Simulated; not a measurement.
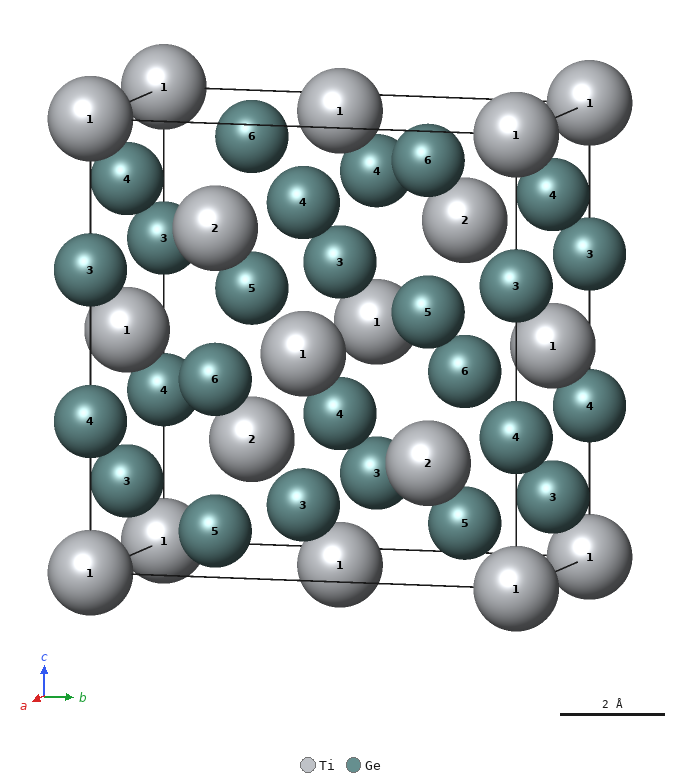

**Figure 1.** The structure (spheres-only view of the cell 4 times as large as that of the calculation, set on its symmetry axes, seen slightly off an axis; atoms are numbered from 1 in the order of the input).

## TiGe$_{2}$: field-gradient calculation

TiGe$_{2}$ (Fddd, 6 atoms in the cell), computed with DFT, PBE, dispersion d3bj, plane waves, PAW, no spin polarisation.

The structure derives from an entry of the Crystallography Open Database. Figures and captions count atoms from 1; the log counts them from 0 in places.

**The input**
```yaml
crystal:
  lattice:
    - [0.0, 4.297, 4.432]
    - [2.515, 0.0, 4.432]
    - [2.515, 4.297, 0.0]
  atoms:
    - { symbol: Ti, position: [0.0, 0.0, 0.0] }
    - { symbol: Ti, position: [0.25, 0.25, 0.25] }
    - { symbol: Ge, position: [0.667, 0.667, 0.333] }
    - { symbol: Ge, position: [0.333, 0.333, 0.667] }
    - { symbol: Ge, position: [0.583, 0.583, 0.917] }
    - { symbol: Ge, position: [0.917, 0.917, 0.583] }
kpoints:
  mp_grid: { grid: [12, 12, 12] }
scf:
  occupations: { method: fermi_dirac, width: 0.05 }
hamiltonian:
  xc: pbe
  pseudopotentials: { kind: paw }
  dispersion: d3bj
output:
  forces: true
  stress: true
  populations: true
  efg:
    quadrupole_moments_barn: { Ti: 0.247, Ge: -0.196 }
    contact_densities: true
```

Machine: 1 thread of Intel Xeon (Sapphire Rapids), 64 GiB of memory available, shared host.

Run as:
```bash
dft run input.yaml --threads 1 --pin off --max-ram 3072MiB --backend cpu --events-out ev --progress --plain --runs-dir out
```

**Log**
```
Engine: dft, x86_64-unknown-linux-gnu
Pseudopotentials: kind: paw
Pseudopotential: Ti, paw, valence charge 12, recommended cutoff 420 eV (normal), Ti.paw
Pseudopotential: Ge, paw, valence charge 14, recommended cutoff 420 eV (normal), Ge.paw
Functional definition: PBE
  parameter kappa = 0.804
  parameter beta = 0.06672455060314922
  exchange = pbe_x(kappa = kappa, mu = beta*pi^2/3)
  correlation = pbe_c(beta = beta)
Crystal: 6 atoms, lattice volume = 95.793 Å³
Basis set: ecut = 420 eV, 1905 PW (Γ), exchange–correlation on 90×72×72 points (8 copies of the dense FFT grid, shifted against one another)
Bands: 48, of which v1, the nominal top of the filled ones, is band 40 counted from 1 (39 counted from 0)
Symmetry: 8 space group operations
Space group: Fddd (ITA 70), of the structure as read, at distance tolerance 4.6e-5 Å
k-points: 280 of 1728
Non-local potential: Ti, projectors of the file, l = 0: 3, l = 1: 2, l = 2: 3, l = 3: 1
Non-local potential: Ge, projectors of the file, l = 0: 2, l = 1: 2, l = 2: 3, l = 3: 1
PAW form: soft (Blöchl's): semilocal exchange-correlation on the pseudo side does not see the compensation charge
PAW one-centre angular grid: Ti, 590 points (default); XC on 64 Gauss nodes
PAW one-centre angular grid: Ge, 590 points (default); XC on 64 Gauss nodes
Initial density: superposition of atomic densities (neutral atoms: chi_scale 0, normalization atom), corrected by the library's trained network
Initial wavefunctions: pseudopotential atomic-orbital guess
Functional: x = pbe(κ = 0.804, μ = 0.2195149727645171), c = pbe(β = 0.06672455060314922)
SCF iter   1: F=—  HF=-22184.637723 eV  |F-HF|=—  |Δ(HF+E_count)|=         —  Δρ=3.95e-3  dr2=2.04e-2  ethr=1.77e-3  ⟨swp⟩=5.9  Hψ=53782  notcnv=0  defer=44
preconditioner: auto → Kerker (q_TF=auto, 2.648 Å⁻¹)  [metal: Δε(μ)=0.004 eV  Ē_g=18.872 eV  σ=0.050 eV  W_gap=0.02  n_scr=34 (ndim 8)  ℏωp=30.4 eV  f_vac=0.000  D(μ)=2.25/eV (n_scr^D=16)]
SCF iter   2: F=—  HF=-22184.636539 eV  |F-HF|=—  |Δ(HF+E_count)|=   1.18e-3  Δρ=1.96e-3  dr2=4.87e-3  ethr=2.55e-5  ⟨swp⟩=2.0  Hψ=16878  notcnv=0  defer=246
SCF iter   3: F=—  HF=-22184.636456 eV  |F-HF|=—  |Δ(HF+E_count)|=   8.36e-5  Δρ=4.29e-4  dr2=2.44e-4  ethr=6.08e-6  ⟨swp⟩=2.0  Hψ=14797  notcnv=0  defer=246
SCF iter   4: F=—  HF=-22184.636433 eV  |F-HF|=—  |Δ(HF+E_count)|=   2.24e-5  Δρ=1.40e-4  dr2=1.88e-5  ethr=3.05e-7  ⟨swp⟩=2.0  Hψ=21989  notcnv=0  defer=246
SCF iter   5: F=—  HF=-22184.636414 eV  |F-HF|=—  |Δ(HF+E_count)|=   1.98e-5  Δρ=5.59e-5  dr2=3.04e-6  ethr=2.35e-8  ⟨swp⟩=2.0  Hψ=21917  notcnv=0  defer=246
SCF iter   6: F=—  HF=-22184.636413 eV  |F-HF|=—  |Δ(HF+E_count)|=   3.78e-7  Δρ=1.34e-5  dr2=1.79e-7  ethr=3.80e-9  ⟨swp⟩=2.0  Hψ=16361  notcnv=0  defer=247
SCF iter   7: F=-22184.636413 eV  HF=-22184.636413 eV  |F-HF|=1.12e-9  |Δ(HF+E_count)|=   1.44e-8  Δρ=2.71e-6  dr2=6.74e-9  ethr=1.25e-10  ⟨swp⟩=7.8  Hψ=46334  notcnv=0
SCF 1 converged in 7 iterations: F = -22184.636413 eV  dr2 = 6.74e-9
  greatest PAW one-centre occupation: 0.999 electrons in one spin orbital (limit 2), on the Ti atom at site 1 (counted from 0), in its partial waves of l = 0
SCF converged after 7 iterations
Free energy (F): -22184.636413 eV
Harris-Foulkes:  -22184.636413 eV  (|F-HF|=1.12e-9)
Internal energy: -22184.617736 eV  (E = F + TS)
E sigma→0 (E₀):  -22184.627075 eV
Entropy (-TS):   -0.018677 eV (-3.113 meV/atom)
Fermi energy:    13.806006 eV
--- Per-component energies (eV) ---
  E_band       = -598.538979
  E_kinetic    = 997.388019
  E_local      = -9614.154912  (includes V_loc(G=0)·N_el)
  E_nonlocal   = 1688.922416
  E_hartree    = 4214.171892
  E_xc         = -502.464091
  E_vxc        = -509.534655  (∫ρ·V_xc dr)
  E_paw        = -10172.797408  (= ΣΔE_a)
  E_vpaw       = -1589.503504  (= ΣTr[D̂ρ^β])
  E_aug_tail   = 0.001367  (compensation charges beyond the density's cutoff)
  E_ewald      = -8792.748508
  E_disp       = -2.936511  (pairwise vdW)
  E_smearing   = -0.018677  (= −TS)
  E_closure    = 0.000000  (closes the sum)
  Σ components = -22184.636413   (vs F -22184.636413, Δ=0.00e0)
--- Forces (eV/Å), atoms counted from 1 ---
  atom   1  Ti    -0.00000000     0.00000000     0.00000000
  atom   2  Ti     0.00000000     0.00000000     0.00000000
  atom   3  Ge     0.00000000     0.00000000     0.12604471
  atom   4  Ge     0.00000000     0.00000000    -0.12604471
  atom   5  Ge     0.00000000     0.00000000    -0.12604471
  atom   6  Ge     0.00000000     0.00000000     0.12604471
  max |Σ_I F_I| component: 2.78e-17 eV/Å
--- Stress (GPa, compression-positive) ---
       -1.785979       0.000000       0.000000
        0.000000       3.525420       0.000000
        0.000000       0.000000      -8.623531
  P = ⅓ Tr σ = -2.2947 GPa (-22.947 kbar)
--- PAW observables at the nuclei: V_zz in 10²¹ V/m², potentials from the cell's mean, atoms counted from 1 ---
  atom   1  Ti V_zz =    -3.281308   η = 0.7563   by run symmetry: allowed   C_q = -19.5974 MHz
            electrostatic potential = -2532.499113 V   contact ρ = 56780.504872 e/Å³
  atom   2  Ti V_zz =    -3.281308   η = 0.7563   by run symmetry: allowed   C_q = -19.5974 MHz
            electrostatic potential = -2532.499113 V   contact ρ = 56780.504872 e/Å³
  atom   3  Ge V_zz =   -11.820624   η = 0.1876   by run symmetry: allowed   C_q = +56.0210 MHz
            electrostatic potential = -4327.214938 V   contact ρ = 210260.174089 e/Å³
  atom   4  Ge V_zz =   -11.820624   η = 0.1876   by run symmetry: allowed   C_q = +56.0210 MHz
            electrostatic potential = -4327.214938 V   contact ρ = 210260.174089 e/Å³
  atom   5  Ge V_zz =   -11.820624   η = 0.1876   by run symmetry: allowed   C_q = +56.0210 MHz
            electrostatic potential = -4327.214938 V   contact ρ = 210260.174089 e/Å³
  atom   6  Ge V_zz =   -11.820624   η = 0.1876   by run symmetry: allowed   C_q = +56.0210 MHz
            electrostatic potential = -4327.214938 V   contact ρ = 210260.174089 e/Å³
--- Band table (eV; the first three rows and the last of 280) ---
  k-point 0: bands = ["-42.8922", "-42.8763", "-19.2654", "-19.1912", "-19.1875", "-19.1856", "-19.1745", "-19.1179", "-10.6656", "-10.6460", "-10.5979", "-10.5885", "-10.5678", "-10.5583", "-10.5471", "-10.5442", "-10.5411", "-10.5232", "-10.5130", "-10.4963", "-10.4945", "-10.4915", "-10.4827", "-10.4759", "-10.4669", "-10.4512", "-10.4453", "-10.4054", "1.0077", "6.4330", "6.5756", "8.7980", "8.8767", "9.4190", "10.2773", "11.5401", "11.6810", "12.0252", "12.0300", "12.2193", "12.8762", "15.4782", "16.0764", "16.2492", "16.4386", "16.8712", "16.9609", "16.9955"]
  k-point 1: bands = ["-42.8920", "-42.8765", "-19.2647", "-19.1969", "-19.1876", "-19.1810", "-19.1739", "-19.1186", "-10.6660", "-10.6478", "-10.5974", "-10.5844", "-10.5730", "-10.5580", "-10.5516", "-10.5422", "-10.5379", "-10.5231", "-10.5137", "-10.4952", "-10.4947", "-10.4895", "-10.4840", "-10.4761", "-10.4657", "-10.4490", "-10.4461", "-10.4066", "1.0738", "6.2219", "6.6220", "8.1995", "9.2805", "9.6695", "10.2795", "11.5185", "11.5915", "11.7136", "12.2623", "12.5556", "12.8628", "15.4211", "16.0837", "16.2374", "16.4063", "16.6174", "16.8186", "16.9045"]
  k-point 2: bands = ["-42.8914", "-42.8771", "-19.2629", "-19.2046", "-19.1889", "-19.1767", "-19.1711", "-19.1205", "-10.6670", "-10.6509", "-10.5989", "-10.5818", "-10.5749", "-10.5657", "-10.5476", "-10.5439", "-10.5339", "-10.5224", "-10.5132", "-10.4945", "-10.4919", "-10.4874", "-10.4860", "-10.4760", "-10.4629", "-10.4492", "-10.4431", "-10.4099", "1.2699", "5.8944", "6.4112", "7.7355", "9.3791", "9.9755", "10.4097", "11.1565", "11.7587", "11.9411", "12.4244", "12.7678", "13.0811", "15.2492", "16.0241", "16.0870", "16.3445", "16.4741", "16.6236", "16.9277"]
  k-point 279: bands = ["-42.8842", "-42.8842", "-19.2279", "-19.2279", "-19.1975", "-19.1975", "-19.1371", "-19.1371", "-10.6572", "-10.6572", "-10.5878", "-10.5878", "-10.5856", "-10.5856", "-10.5455", "-10.5455", "-10.5425", "-10.5425", "-10.4970", "-10.4970", "-10.4862", "-10.4862", "-10.4707", "-10.4707", "-10.4567", "-10.4567", "-10.4235", "-10.4235", "2.7513", "2.7513", "7.6399", "7.6399", "9.3444", "9.3444", "11.6230", "11.6230", "11.6297", "11.6297", "12.8282", "12.8282", "14.6967", "14.6967", "16.1609", "16.1609", "16.5666", "16.5666", "16.5859", "16.5859"]
--- Löwdin populations: 6 sites ---
  site symbol       q [e]
     0     Ti     11.4861
     1     Ti     11.4861
     2     Ge     14.1925
     3     Ge     14.1925
     4     Ge     14.1925
     5     Ge     14.1925
  spilling = 0.003223 (of n_electrons = 80.000000)
```

**File populations.tsv**
```
# site	symbol	l	j	q
# orbitals = lowdin
# n_electrons = 80.000000
# spilling = 0.003223
0	Ti	0_3S	-	1.899941
0	Ti	0_4S	-	0.478702
0	Ti	1_3P	-	5.987780
0	Ti	2_3D	-	3.119694
1	Ti	0_3S	-	1.899941
1	Ti	0_4S	-	0.478702
1	Ti	1_3P	-	5.987780
1	Ti	2_3D	-	3.119694
2	Ge	0_4S	-	1.439681
2	Ge	1_4P	-	2.755975
2	Ge	2_3D	-	9.996821
3	Ge	0_4S	-	1.439681
3	Ge	1_4P	-	2.755975
3	Ge	2_3D	-	9.996821
4	Ge	0_4S	-	1.439681
4	Ge	1_4P	-	2.755975
4	Ge	2_3D	-	9.996821
5	Ge	0_4S	-	1.439681
5	Ge	1_4P	-	2.755975
5	Ge	2_3D	-	9.996821
```

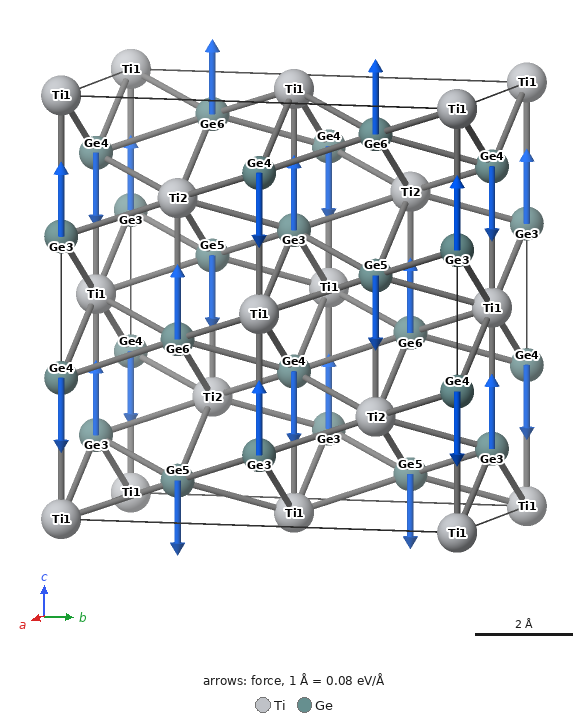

**Figure 2.** Forces on the atoms as blue arrows (ball-and-stick view of the cell 4 times as large as that of the calculation, set on its symmetry axes, seen slightly off an axis; atoms are numbered from 1 in the order of the input). The largest act on all 4 Ge atoms (0.13 eV/Å). The geometry is not a stationary point of this energy.

**Summary**

```csv
quantity,value
outcome,converged
space group (tolerance 0.01 Å),Fddd (70)
electrons treated,80
free energy,−22184.6364 eV
Fermi energy,13.806 eV
pressure,−2.29 GPa
field gradient V_zz (10²¹ V/m²),"Ti −3.28, Ti −3.28, Ge −11.82, Ge −11.82, Ge −11.82, Ge −11.82"
largest force (length of the vector),0.126 eV/Å
wall time,59 s
peak memory,1.1 GiB
```

Settings chosen away from the usual ones: hamiltonian.dispersion = "d3bj".
